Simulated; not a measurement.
## Run report: Sg⁸⁺, atomic calculation

The Sg⁸⁺ ion in the configuration [Xe] 4f14 5d9 5f13 6s2 6p6 (high spin). Computed at this level: scalar-relativistic Kohn-Sham, LDA (Slater exchange, Perdew-Wang correlation), spin-polarised, spherical densities, finite nucleus (the in-house radial solver).

The input:
```
Z 106
configuration [Xe] 4f14 5d9 5f13 6s2 6p6
relativity scalar-relativistic
functional lda,pw
spin polarised
nucleus finite rms 5.9666 fm
c 137.035999084
```

Energies in input and log are in hartree, lengths in bohr (the nuclear radius in fm).

Hardware: 1 CPU thread, shared host.

Log:
```
1s      1   1.0000       -6089.64668181
2s      1   1.0000       -1210.82126303
2p      1   3.0000        -945.32282469
3s      1   1.0000        -322.54452105
3p      1   3.0000        -251.05423603
3d      1   5.0000        -202.30687196
4s      1   1.0000         -92.22915778
4p      1   3.0000         -69.02223020
4d      1   5.0000         -50.45533716
4f      1   7.0000         -32.41468649
5s      1   1.0000         -25.76931317
5p      1   3.0000         -18.12222583
5d      1   5.0000         -11.50423672
5f      1   7.0000          -5.36667169
6s      1   1.0000          -7.42625377
6p      1   3.0000          -5.35725426
1s      2   1.0000       -6089.64611507
2s      2   1.0000       -1210.80962437
2p      2   3.0000        -945.31189162
3s      2   1.0000        -322.52978194
3p      2   3.0000        -251.03868361
3d      2   5.0000        -202.29032063
4s      2   1.0000         -92.21208899
4p      2   3.0000         -69.00595330
4d      2   5.0000         -50.43699178
4f      2   7.0000         -32.39414474
5s      2   1.0000         -25.71273798
5p      2   3.0000         -18.05853242
5d      2   4.0000         -11.44065833
5f      2   6.0000          -5.31237040
6s      2   1.0000          -7.39315410
6p      2   3.0000          -5.33625335
Etot -40413.235491794185
Ekin 51182.029006313416
Encl -105228.57484709175
Eh 14223.815199998753
Exc -590.5048510146062
err 9.776536652592362e-09
it 14
```

Slater integrals of the outer shells (hartree):

| integral | value |
| --- | --- |
| F0(6p,6p) | 0.7170 |
| F2(6p,6p) | 0.3967 |
| F0(6p,5f) | 0.8286 |
| F2(6p,5f) | 0.3487 |
| G2(6p,5f) | 0.1786 |
| G4(6p,5f) | 0.1417 |
| F0(6p,6s) | 0.7759 |
| G1(6p,6s) | 0.4742 |

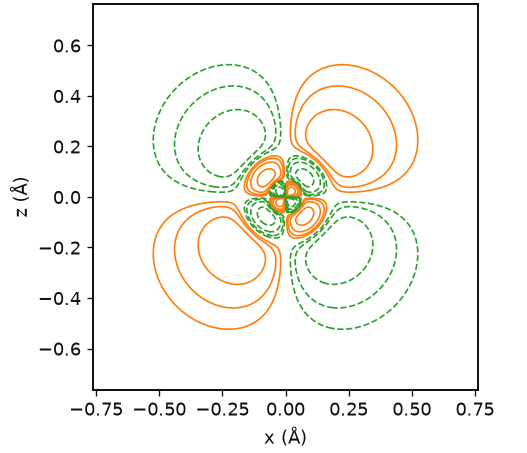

Figure 1. One occupied orbital of down spin is shown. In the xz plane through the nucleus, contours of ψ are drawn, solid for positive and dashed for negative values, each about twice the one before. (1 bohr = 0.529 Å.) The radial function comes from the spherical calculation and is multiplied by a real spherical harmonic; the overall sign is chosen so that the largest lobe of P(r) is positive; at the scalar-relativistic level it is the large component. It is 5d(xz) of down spin. It has the nodal planes xy and yz and 2 radial nodes, at r = 0.129 and 0.341 bohr. The outermost maximum of P² lies at 0.608 bohr, ⟨r⟩ = 0.655 bohr, 90 % of the charge lies within 0.946 bohr, and the eigenvalue is −311.3 eV, with 4 electrons in the shell for this spin.

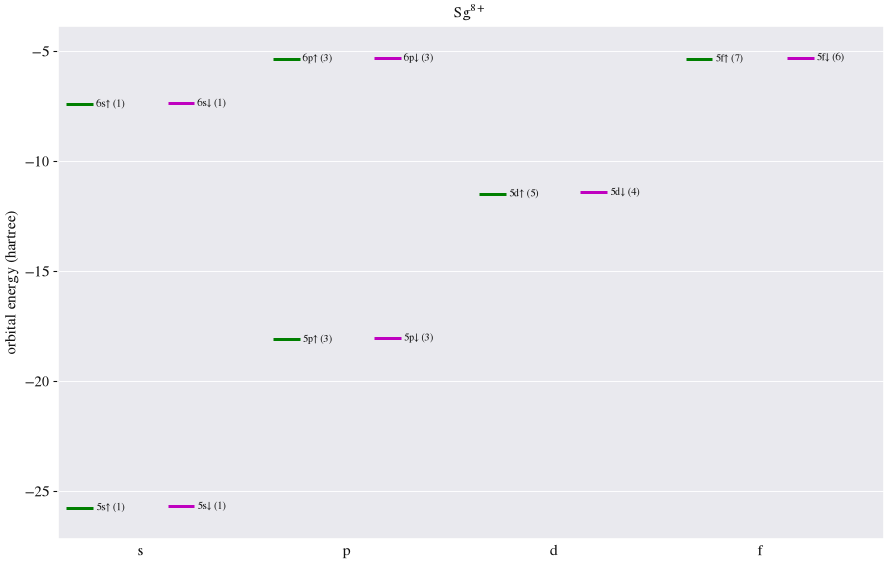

Figure 2. The outer levels are drawn by angular momentum (occupations in brackets, up spins at the left of each column and down spins at the right). The highest occupied level is 5f down at −5.31 hartree. The highest 6 occupied levels, from the top down, are 5f down (−5.31 hartree), 6p down (−5.34 hartree), 6p up (−5.36 hartree), 5f up (−5.37 hartree), 6s down (−7.39 hartree), 6s up (−7.43 hartree). The largest exchange splitting (down less up) among the shells drawn in both spins is that of 5p, 0.0637 hartree. The open 5d shell lies under a filled one.

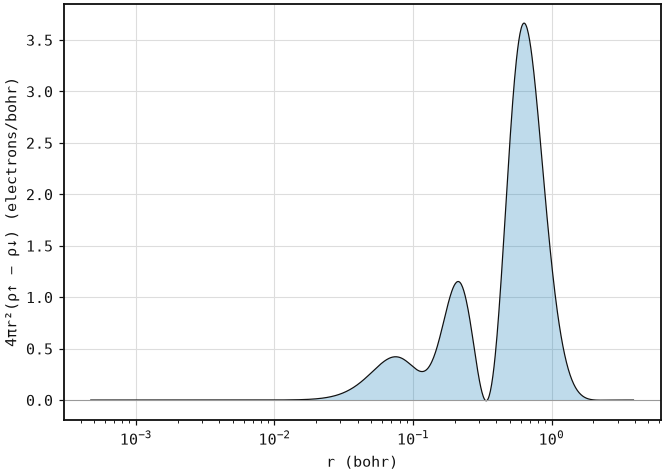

Figure 3. The radial spin density. The curve integrates to 2 unpaired electrons, held by 5d (+1) and 5f (+1). Its largest value, 3.66 electrons/bohr, lies near r = 0.63 bohr. Regions of the opposite sign are negligible.

Key numbers:

| quantity | value |
| --- | --- |
| outcome | converged |
| total energy | −40413.2355 hartree |
| kinetic energy | 51182.0290 hartree |
| electron–nucleus energy | −105228.5748 hartree |
| Hartree energy | 14223.8152 hartree |
| exchange–correlation energy | −590.504851 hartree |
| radius at density 0.001 e/bohr³ | 2.62 bohr |
| SCF iterations | 14 |

The run behind this took 0.41 s on one thread (processor not recorded).
